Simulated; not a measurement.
## Sb (R-3m, 2 atoms in the cell): zone-centre modes under pressure

Wanted: Grüneisen parameters and pressure coefficients of the modes of Sb (R-3m, 2 atoms in the cell).

Method: DFT LDA, scalar-relativistic, plane waves, PAW; PAW set soft_1.

The experiments to compare with:

“Effect of pressure on the Raman modes of antimony” (2006, arxiv:cond-mat/0608676) quotes from earlier work for Sb, A7 (Sb-I) (quoted from earlier work, 4 K): lattice constant a (a, hexagonal cell) 4.3007 Å.

For Sb, rhombohedral beta-phase (grey arsenic type) (bulk-thickness antimony), “Two-dimensional antimonene single crystals grown by van der Waals epitaxy” (2016, pmc:5116078) gives, by Raman spectroscopy, 532 nm excitation, Lorentz fit: Raman mode (Eg, in-plane) 110.7 cm⁻¹; Raman mode (A1g, out-of-plane) 149.2 cm⁻¹.

**1. The structure**

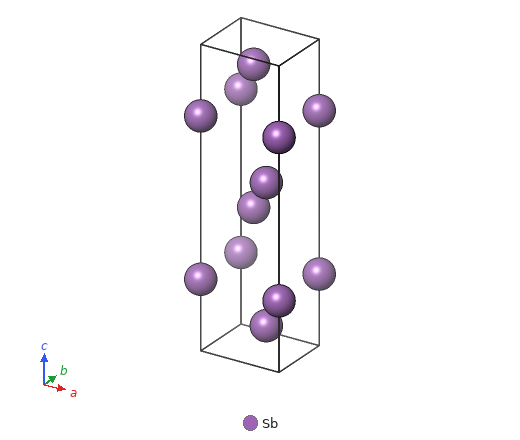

Start, viewed slightly off an axis; antimony purple. This picture shows the conventional cell, with its axes. Some periodic images of atoms are drawn too.

**2. Relaxation**

The cell and atoms are relaxed, since residual forces and stress would shift the frequencies.

The input, input.yaml:

```yaml
crystal:
  lattice:
    - [2.1542, 1.2437279499, 3.758]
    - [-2.1542, 1.2437279499, 3.758]
    - [0.0, -2.4874558998, 3.758]
  atoms:
    - { symbol: Sb, position: [0.23349, 0.23349, 0.23349] }
    - { symbol: Sb, position: [0.76651, 0.76651, 0.76651] }
kpoints:
  mp_grid: { grid: [12, 12, 12] }
hamiltonian:
  xc: lda
  pseudopotentials: { kind: paw, paw: { folder: soft_1 }, xc_functional: pbe }
scf:
  occupations: { method: gaussian, width: 0.1 }
output:
  forces: true
  stress: true
  eigenvalues: true
  write_density: true
  write_potential: true
  elf: true
  volumetric_format: npy
relax:
  adjacent_minimum: "off"
  f_tol: 0.005
  max_steps: 80
  cell: { stress_tol: 0.05 }
```

On the command line:

```console
$ dft run input.yaml --threads 4 --pin off --max-ram 10240MiB --backend cpu --events-out ev --progress --plain --runs-dir out
```

Numbers of over 12 decimals in the logs are rounded to 6 here.

What it wrote:

```text
Engine: dft, x86_64-unknown-linux-gnu
Pseudopotentials: kind: paw
Pseudopotential: Sb, paw, valence charge 15, recommended cutoff 420 eV (normal), soft_1/Sb.paw
Functional definition: SPW92
  exchange = slater_x
  correlation = pw_c
Crystal: 2 atoms, lattice volume = 60.411 Å³
Basis set: ecut = 420 eV, 1195 PW (Γ)
Bands: 19, of which v1, the nominal top of the filled ones, is band 15 counted from 1 (14 counted from 0)
Symmetry: 12 space group operations
Space group: R-3m (ITA 166), of the structure as read, at distance tolerance 3.9e-5 Å
k-points: 189 of 1728
Non-local potential: Sb, projectors of the file, l = 0: 2, l = 1: 2, l = 2: 2, l = 3: 1
PAW form: soft (Blöchl's): semilocal exchange-correlation on the pseudo side does not see the compensation charge
PAW frozen core: Sb, regenerated for the run's functional, and the local potential with it (the file was generated under x = pbe(κ = 0.804, μ = 0.219515), c = pbe(β = 0.066725))
PAW one-centre angular grid: Sb, 590 points (default); XC on 64 Gauss nodes
Initial density: superposition of atomic densities (chi_scale 0.1, normalization cell)
Initial wavefunctions: pseudopotential atomic-orbital guess
Functional: x = slater, c = lda
SCF iter   1: F=—  HF=-12671.787980 eV  |F-HF|=—  |Δ(HF+E_count)|=         —  Δρ=1.51e-2  dr2=1.13e-1  ethr=3.10e-3  ⟨swp⟩=6.1  Hψ=19486  notcnv=0
preconditioner: auto → none  [insulator: Δε(μ)=0.140 eV  Ē_g=8.702 eV  σ=0.100 eV  W_gap=0.63  n_scr=14 (ndim 8)  ℏωp=15.1 eV  f_vac=0.000  D(μ)=0.11/eV (n_scr^D=0)  ε∞_Penn≈4.0]
SCF iter   2: F=—  HF=-12671.762432 eV  |F-HF|=—  |Δ(HF+E_count)|=   2.55e-2  Δρ=6.87e-3  dr2=2.25e-2  ethr=3.77e-4  ⟨swp⟩=1.3  Hψ=5210  notcnv=0
SCF iter   3: F=—  HF=-12671.758721 eV  |F-HF|=—  |Δ(HF+E_count)|=   3.71e-3  Δρ=5.67e-4  dr2=1.67e-4  ethr=7.51e-5  ⟨swp⟩=2.3  Hψ=5368  notcnv=0
SCF iter   4: F=—  HF=-12671.758720 eV  |F-HF|=—  |Δ(HF+E_count)|=   9.80e-7  Δρ=2.75e-4  dr2=4.78e-5  ethr=5.56e-7  ⟨swp⟩=2.0  Hψ=6429  notcnv=0
SCF iter   5: F=—  HF=-12671.758707 eV  |F-HF|=—  |Δ(HF+E_count)|=   1.31e-5  Δρ=5.91e-5  dr2=1.52e-6  ethr=1.59e-7  ⟨swp⟩=2.4  Hψ=6010  notcnv=0
SCF iter   6: F=-12671.758706 eV  HF=-12671.758706 eV  |F-HF|=1.97e-8  |Δ(HF+E_count)|=   2.42e-7  Δρ=1.12e-5  dr2=5.69e-8  ethr=3.33e-10  ⟨swp⟩=11.1  Hψ=28792  notcnv=0
SCF 1 converged in 6 iterations: F = -12671.758706 eV  dr2 = 5.69e-8
  greatest PAW one-centre occupation: 0.997 electrons in one spin orbital (limit 2), on the Sb atom at site 1 (counted from 0), in its partial waves of l = 2
relax step   1: F+E_penalty+E_count = -12671.75870633 eV  Δ(F+E_penalty+E_count) = +0.000e0 eV  max|allowed force component| = 4.709e-2 eV/Å  Δτ_max = 0.0000 Å  P = -1.169 GPa  Ω = 60.411 Å³  (6 SCF iters, dr2 threshold 1.00e-7 eV, accepted)
Crystal: 2 atoms, lattice volume = 58.084 Å³
Basis set: ecut = 420 eV, 1141 PW (Γ)
Initial density: handed on by an earlier stage of this run
Initial wavefunctions: those handed on with the density
iter 1 solved again at ethr=2.02e-6 eV; its pass at ethr=3.10e-3 eV (dr2=6.06e-4 eV) is discarded
SCF iter   1: F=—  HF=-12671.766344 eV  |F-HF|=—  |Δ(HF+E_count)|=         —  Δρ=1.12e-3  dr2=5.59e-4  ethr=2.02e-6  ⟨swp⟩=2.7  Hψ=25252  notcnv=0
preconditioner: auto → none  [insulator: Δε(μ)=0.135 eV  Ē_g=8.849 eV  σ=0.100 eV  W_gap=0.62  n_scr=14 (ndim 8)  ℏωp=15.4 eV  f_vac=0.000  D(μ)=0.14/eV (n_scr^D=0)  ε∞_Penn≈4.0]
SCF iter   2: F=—  HF=-12671.766282 eV  |F-HF|=—  |Δ(HF+E_count)|=   6.24e-5  Δρ=4.99e-4  dr2=1.08e-4  ethr=1.86e-6  ⟨swp⟩=2.0  Hψ=6392  notcnv=0
SCF iter   3: F=—  HF=-12671.766288 eV  |F-HF|=—  |Δ(HF+E_count)|=   6.17e-6  Δρ=1.35e-4  dr2=1.19e-5  ethr=3.60e-7  ⟨swp⟩=2.0  Hψ=3988  notcnv=0
iter 4 did not close the SCF: its close was put off for the readings that it lacked (scf_convergence_deferred on its scf_iter line)
SCF iter   4: F=-12671.766285 eV  HF=-12671.766285 eV  |F-HF|=7.74e-9  |Δ(HF+E_count)|=   2.46e-6  Δρ=2.30e-5  dr2=1.29e-7  ethr=3.95e-8  ⟨swp⟩=2.0  Hψ=6429  notcnv=0
iter 5 did not close the SCF: its close was put off for the readings that it lacked (scf_convergence_deferred on its scf_iter line)
SCF iter   5: F=-12671.766285 eV  HF=-12671.766285 eV  |F-HF|=3.68e-9  |Δ(HF+E_count)|=   1.02e-8  Δρ=4.66e-6  dr2=6.73e-9  ethr=4.30e-10  ⟨swp⟩=2.9  Hψ=6750  notcnv=0
SCF iter   6: F=-12671.766285 eV  HF=-12671.766285 eV  |F-HF|=3.09e-11  |Δ(HF+E_count)|=   1.77e-9  Δρ=4.31e-7  dr2=7.27e-11  ethr=2.24e-11  ⟨swp⟩=6.4  Hψ=20661  notcnv=0
SCF 2 converged in 6 iterations: F = -12671.766285 eV  dr2 = 7.27e-11
relax step   2: F+E_penalty+E_count = -12671.76628530 eV  Δ(F+E_penalty+E_count) = -7.579e-3 eV  max|allowed force component| = 8.291e-2 eV/Å  Δτ_max = 0.0173 Å  P = +0.677 GPa  Ω = 58.084 Å³  energy of the carried Pulay correction = +3.294e-4 eV  (6 SCF iters, dr2 threshold 2.00e-7 eV, accepted)
Crystal: 2 atoms, lattice volume = 58.458 Å³
Basis set: ecut = 420 eV, 1153 PW (Γ)
iter 1 solved again at ethr=3.67e-7 eV; its pass at ethr=3.10e-3 eV (dr2=1.10e-4 eV) is discarded
SCF iter   1: F=—  HF=-12671.768887 eV  |F-HF|=—  |Δ(HF+E_count)|=         —  Δρ=3.85e-4  dr2=9.25e-5  ethr=3.67e-7  ⟨swp⟩=2.9  Hψ=24485  notcnv=0
preconditioner: auto → none  [insulator: Δε(μ)=0.130 eV  Ē_g=8.808 eV  σ=0.100 eV  W_gap=0.54  n_scr=14 (ndim 8)  ℏωp=15.4 eV  f_vac=0.001  D(μ)=0.12/eV (n_scr^D=0)  ε∞_Penn≈4.0]
SCF iter   2: F=—  HF=-12671.768867 eV  |F-HF|=—  |Δ(HF+E_count)|=   2.00e-5  Δρ=1.71e-4  dr2=1.44e-5  ethr=3.08e-7  ⟨swp⟩=1.8  Hψ=4386  notcnv=0
SCF iter   3: F=—  HF=-12671.768866 eV  |F-HF|=—  |Δ(HF+E_count)|=   1.52e-6  Δρ=2.84e-5  dr2=2.71e-7  ethr=4.81e-8  ⟨swp⟩=2.4  Hψ=4802  notcnv=0
iter 4 did not close the SCF: its close was put off for the readings that it lacked (scf_convergence_deferred on its scf_iter line)
SCF iter   4: F=-12671.768866 eV  HF=-12671.768866 eV  |F-HF|=7.70e-9  |Δ(HF+E_count)|=   2.78e-8  Δρ=9.13e-6  dr2=2.62e-8  ethr=9.03e-10  ⟨swp⟩=2.0  Hψ=6429  notcnv=0
iter 5 did not close the SCF: its close was put off for the readings that it lacked (scf_convergence_deferred on its scf_iter line)
SCF iter   5: F=-12671.768866 eV  HF=-12671.768866 eV  |F-HF|=2.02e-9  |Δ(HF+E_count)|=  9.09e-11  Δρ=1.65e-6  dr2=2.19e-9  ethr=8.72e-11  ⟨swp⟩=2.1  Hψ=5847  notcnv=0
SCF iter   6: F=-12671.768866 eV  HF=-12671.768866 eV  |F-HF|=5.46e-12  |Δ(HF+E_count)|=  8.79e-10  Δρ=2.06e-7  dr2=1.17e-11  ethr=7.31e-12  ⟨swp⟩=5.5  Hψ=20405  notcnv=0
SCF 3 converged in 6 iterations: F = -12671.768866 eV  dr2 = 1.17e-11
relax step   3: F+E_penalty+E_count = -12671.76886558 eV  Δ(F+E_penalty+E_count) = -2.580e-3 eV  max|allowed force component| = 2.801e-2 eV/Å  Δτ_max = 0.0042 Å  P = +0.093 GPa  Ω = 58.458 Å³  energy of the carried Pulay correction = +2.755e-4 eV  (6 SCF iters, dr2 threshold 2.00e-7 eV, accepted)
[...]
relax step   4: F+E_penalty+E_count = -12671.76902439 eV  Δ(F+E_penalty+E_count) = -1.588e-4 eV  max|allowed force component| = 4.573e-2 eV/Å  Δτ_max = 0.0104 Å  P = -0.077 GPa  Ω = 58.350 Å³  energy of the carried Pulay correction = +2.911e-4 eV  (5 SCF iters, dr2 threshold 9.29e-8 eV, accepted)
[...]
relax step   5: F+E_penalty+E_count = -12671.76926490 eV  Δ(F+E_penalty+E_count) = -2.405e-4 eV  max|allowed force component| = 6.460e-3 eV/Å  Δτ_max = 0.0051 Å  P = +0.009 GPa  Ω = 58.355 Å³  energy of the carried Pulay correction = +2.903e-4 eV  (4 SCF iters, dr2 threshold 1.31e-7 eV, accepted)
[...]
relax step   6: F+E_penalty+E_count = -12671.76929372 eV  Δ(F+E_penalty+E_count) = -2.883e-5 eV  max|allowed force component| = 6.247e-4 eV/Å  Δτ_max = 0.0001 Å  P = +0.005 GPa  Ω = 58.369 Å³  energy of the carried Pulay correction = +2.883e-4 eV  (3 SCF iters, dr2 threshold 1.62e-8 eV, accepted)
Initial wavefunctions: pseudopotential atomic-orbital guess (no wavefunctions were taken with the density)
iter 1 solved again at ethr=4.78e-7 eV; its pass at ethr=3.10e-3 eV (dr2=1.43e-4 eV) is discarded
SCF iter   1: F=—  HF=-12671.769027 eV  |F-HF|=—  |Δ(HF+E_count)|=         —  Δρ=3.95e-5  dr2=2.49e-7  ethr=4.78e-7  ⟨swp⟩=3.2  Hψ=28762  notcnv=0
SCF iter   2: F=—  HF=-12671.769027 eV  |F-HF|=—  |Δ(HF+E_count)|=   1.99e-7  Δρ=1.95e-5  dr2=4.90e-8  ethr=8.29e-10  ⟨swp⟩=2.6  Hψ=6563  notcnv=0
SCF iter   3: F=—  HF=-12671.769027 eV  |F-HF|=—  |Δ(HF+E_count)|=   3.47e-9  Δρ=3.34e-6  dr2=3.36e-9  ethr=1.63e-10  ⟨swp⟩=2.0  Hψ=5779  notcnv=0
SCF iter   4: F=—  HF=-12671.769027 eV  |F-HF|=—  |Δ(HF+E_count)|=  7.04e-10  Δρ=8.70e-7  dr2=3.80e-10  ethr=1.12e-11  ⟨swp⟩=2.0  Hψ=6370  notcnv=0
SCF iter   5: F=—  HF=-12671.769027 eV  |F-HF|=—  |Δ(HF+E_count)|=  7.64e-11  Δρ=3.43e-7  dr2=8.30e-11  ethr=1.27e-12  ⟨swp⟩=2.5  Hψ=4290  notcnv=0
SCF iter   6: F=-12671.769027 eV  HF=-12671.769027 eV  |F-HF|=3.64e-12  |Δ(HF+E_count)|=  2.18e-11  Δρ=6.01e-8  dr2=2.63e-12  ethr=1.00e-12  ⟨swp⟩=6.1  Hψ=16756  notcnv=0
SCF 7 converged in 6 iterations: F = -12671.769027 eV  dr2 = 2.63e-12
relax step   7: F+E_penalty+E_count = -12671.76902721 eV  Δ(F+E_penalty+E_count) = +2.665e-4 eV  max|allowed force component| = 7.448e-4 eV/Å  Δτ_max = 0.0000 Å  P = +0.003 GPa  Ω = 58.369 Å³  stress off target by 3.59e-3 GPa  SCF on the basis re-selected at this cell (its energy is not comparable with the rows above)  (6 SCF iters)
basis re-selected at this cell: Δ(F+E_penalty+E_count) = +2.665e-4 eV, ΔP = -0.002 GPa vs the last step (what re-selecting the basis moved, of the pressure what is left beyond the Pulay correction that the steps carried, after the strain that the cell walked since its last selection, with what the two solves' SCF thresholds leave and, on support functions, any second-order correction that the steps lacked; it is no measure of the basis error at this ecutwfc). The dense FFT grid was sized anew with the basis: this SCF ran on 30×30×30 points, the steps before it on 32×32×32, so part of this shift can come from that change (see relax.cell in the input reference). [rest of the remark cut]
SCF converged after 6 iterations
Free energy (F): -12671.769027 eV
Harris-Foulkes:  -12671.769027 eV  (|F-HF|=3.64e-12)
Internal energy: -12671.768403 eV  (E = F + TS)
E sigma→0 (E₀):  -12671.768715 eV
Entropy (-TS):   -0.000624 eV (-0.312 meV/atom)
Fermi energy:    10.415979 eV
--- Per-component energies (eV) ---
  E_band       = -325.092368
  E_kinetic    = 328.813476
  E_local      = -3115.529858  (includes V_loc(G=0)·N_el)
  E_nonlocal   = 787.603619
  E_hartree    = 1287.965620
  E_xc         = -198.072865
  E_vxc        = -183.706097  (∫ρ·V_xc dr)
  E_paw        = -8789.639819  (= ΣΔE_a)
  E_vpaw       = -718.204952  (= ΣTr[D̂ρ^β])
  E_aug_tail   = 0.000249  (compensation charges beyond the density's cutoff)
  E_ewald      = -2974.026447
  E_core_change = 1.117622  (= ΣΔE_core)
  E_smearing   = -0.000624  (= −TS)
  E_closure    = -0.000000  (closes the sum)
  Σ components = -12671.769027   (vs F -12671.769027, Δ=0.00e0)
--- Forces (eV/Å), atoms counted from 1 ---
  atom   1  Sb     0.00000000    -0.00000000     0.00074476
  atom   2  Sb    -0.00000000    -0.00000000    -0.00074476
  max |Σ_I F_I| component: 9.25e-18 eV/Å
--- Stress (GPa, compression-positive) ---
        0.002597      -0.000000      -0.000000
        0.000000       0.002597       0.000000
       -0.000000       0.000000       0.003591
  P = ⅓ Tr σ = 0.0029 GPa (0.029 kbar)
--- Band table (eV; the first three rows and the last of 189) ---
  k-point 0: bands = [... 11 lower, 5.7093, 8.4777, 8.6172, 8.6172, 12.8275, 13.3120, 13.3120, 15.5323]
  k-point 1: bands = [... 11 lower, 5.3215, 8.5006, 8.6089, 8.8075, 12.7320, 13.0843, 13.0845, 15.2170]
  k-point 2: bands = [... 11 lower, 4.4372, 8.5223, 8.5941, 9.1786, 12.3561, 12.5217, 12.5436, 15.0609]
  k-point 188: bands = [... 11 lower, 1.1842, 9.1954, 9.1954, 9.9898, 10.4081, 10.4081, 11.4053, 17.8437]
--- Relaxed structure (6 steps of the walk, 6 accepted, 1 SCFs on fresh bases) ---
  F+E_penalty+E_count = -12671.76902721 eV   max|allowed force component| = 7.448e-4 eV/Å   (the final SCF, on the basis selected at the relaxed cell)
  cell:  # Å, volume = 58.3689 Å³
    - [2.147247, 1.239714, 3.654488]
    - [-2.147247, 1.239714, 3.654488]
    - [0, -2.479427, 3.654488]
  atoms:
    - { symbol: Sb, position: [0.235874, 0.235874, 0.235874] }
    - { symbol: Sb, position: [0.764126, 0.764126, 0.764126] }
```

It took 14 s on 4 threads of Intel Xeon Platinum 8375C at 2.90GHz (Ice Lake), shared host; peak memory 0.55 GiB; 53 s of CPU time.

Relaxation path:

| step | energy less that of the first step (eV) | largest force component (eV/Å) | pressure (GPa) | volume (Å³) |
| --- | --- | --- | --- | --- |
| 1 | 0.0000 | 0.0471 | -1.17 | 60.41 |
| 2 | -0.0076 | 0.0829 | 0.68 | 58.08 |
| 3 | -0.0102 | 0.0280 | 0.09 | 58.46 |
| 4 | -0.0103 | 0.0457 | -0.08 | 58.35 |
| 5 | -0.0106 | 0.0065 | 0.01 | 58.35 |
| 6 | -0.0106 | 0.0006 | 0.01 | 58.37 |
| 7* | -0.0103 | 0.0007 | 0.00 | 58.37 |

Relaxation steps marked * repeat the geometry before them on a plane-wave basis chosen anew for their cell, so energy and pressure can jump there.

Forces are held to the 12 operations that the run works with; a distortion that breaks them can't arise in this run.

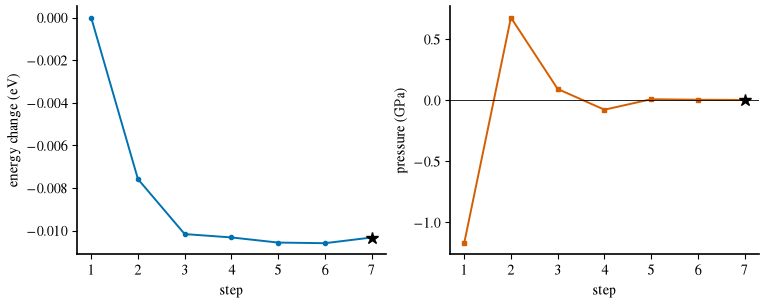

Energy and pressure along the relaxation. Stars mark steps on a basis chosen anew.

| conventional cell, symmetrised | before | after | change |
| --- | --- | --- | --- |
| a (Å) | 4.308 | 4.294 | -0.3 % |
| b (Å) | 4.308 | 4.294 | -0.3 % |
| c (Å) | 11.274 | 10.963 | -2.8 % |
| volume (Å³/atom) | 30.21 | 29.18 | -3.4 % |

The atoms that moved most (Å, as changes of fractional coordinates times the final cell):

| atom | dx | dy | dz | length |
| --- | --- | --- | --- | --- |
| Sb1 | 0.000 | 0.000 | 0.026 | 0.026 |
| Sb2 | 0.000 | 0.000 | -0.026 | 0.026 |

The relaxed structure:

```xyz
2
Lattice="2.1472 1.2397 3.6545 -2.1472 1.2397 3.6545 0.0000 -2.4794 3.6545" Properties=species:S:1:pos:R:3 pbc="T T T"
Sb    0.0000    0.0000    2.5860
Sb    0.0000    0.0000    8.3775
```

Numbers from this step:

```
pressure          : 0.002929 GPa
volume per atom   : 29.18 Å³
gap on the k-mesh : 0 eV
```

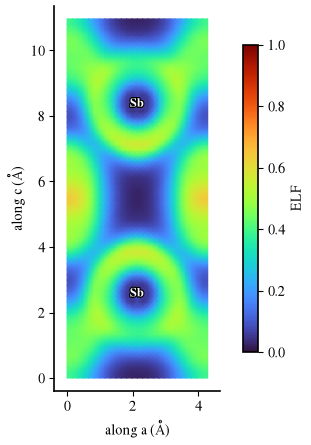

ELF in the ac plane of the conventional cell at fractional y = 0.000, with atoms of Sb within 0.2 Å of it. It is the smooth field of the valence electrons, not physical close to the nuclei. The map starts off the cell's origin, so that atoms lie inside it.

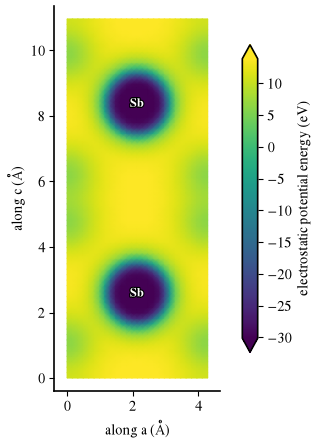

Electrostatic potential energy in the ac plane of the conventional cell at fractional y = 0.000, with atoms of Sb within 0.2 Å of it. With pseudopotentials it is smooth inside the atoms' cores, unlike the true potential. The map starts off the cell's origin, so that atoms lie inside it.

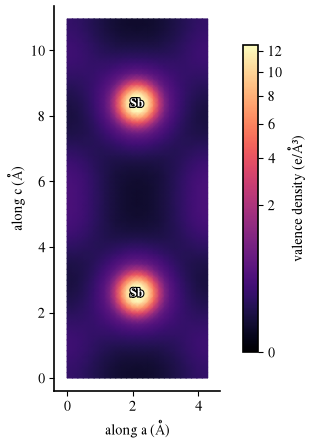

Valence density in the ac plane of the conventional cell at fractional y = 0.000, with atoms of Sb within 0.2 Å of it. It is the smooth field of the valence electrons, not physical close to the nuclei. The map starts off the cell's origin, so that atoms lie inside it. The colour scale is stretched toward low values.

In this step the volume went from 30.21 to 29.18 Å³/atom.

**3. Tight relaxation**

Phonons need small forces and stress, so the relaxation is finished with tight tolerances on 12×12×12 k points.

input.yaml, the sections that differ from step 2:

```yaml
crystal:
  lattice:
    - [2.1472471415, 1.2397137152, 3.6544875581]
    - [-2.1472471415, 1.2397137152, 3.6544875581]
    - [0.0, -2.4794274303, 3.6544875581]
  atoms:
    - { symbol: Sb, position: [0.2358739069, 0.2358739069, 0.2358739069] }
    - { symbol: Sb, position: [0.7641260931, 0.7641260931, 0.7641260931] }
scf:
  occupations: { method: methfessel_paxton, width: 0.2 }
output:
  forces: true
  stress: true
  eigenvalues: true
relax:
  adjacent_minimum: "off"
  f_tol: 0.001
  max_steps: 60
  cell: { stress_tol: 0.01 }
# kpoints, hamiltonian: as in step 2
```

What it wrote:

```text
[...]
Crystal: 2 atoms, lattice volume = 58.369 Å³
Basis set: ecut = 420 eV, 1153 PW (Γ)
Bands: 19, of which v1, the nominal top of the filled ones, is band 15 counted from 1 (14 counted from 0)
Symmetry: 12 space group operations
[...]
k-points: 189 of 1728
[...]
k-point 188: bands = [... 11 lower, 1.1847, 9.1858, 9.1858, 9.9779, 10.4032, 10.4032, 11.4000, 17.8341]
--- Relaxed structure (3 steps of the walk, 3 accepted, 1 SCFs on fresh bases) ---
[...]
cell:  # Å, volume = 58.3919 Å³
    - [2.147724, 1.239989, 3.654304]
    - [-2.147724, 1.239989, 3.654304]
    - [0, -2.479978, 3.654304]
  atoms:
    - { symbol: Sb, position: [0.235812, 0.235812, 0.235812] }
    - { symbol: Sb, position: [0.764188, 0.764188, 0.764188] }
[key lines of the parts left out:]
SCF converged after 7 iterations
Free energy (F): -12671.767921 eV
Fermi energy:    10.434636 eV
P = ⅓ Tr σ = -0.0009 GPa (-0.009 kbar)
```

Wall time 7.5 s (4 threads); peak memory 0.54 GiB.

Little changed from the start: no atom moved by 0.005 Å and no cell edge by 0.1 %.

Numbers from this step:

| Property | Result |
| --- | --- |
| pressure | -8.60e-4 GPa |
| volume per atom | 29.20 Å³ |

The largest force component left is 0.32 meV/Å and the pressure is -0.001 GPa, within the tolerances set. The cell now holds 29.20 Å³/atom.

[end of part 1 of 2]

[Logs are printed without paths, hosts, clocks, repeated set-up lines and the standing remarks that a program may print on its own settings, such as how far it seeks lower states.]

[Hosts, paths, dates, database ids (printed as entryN), source tags and the programs' standing remarks are cut or masked in the printed files.]
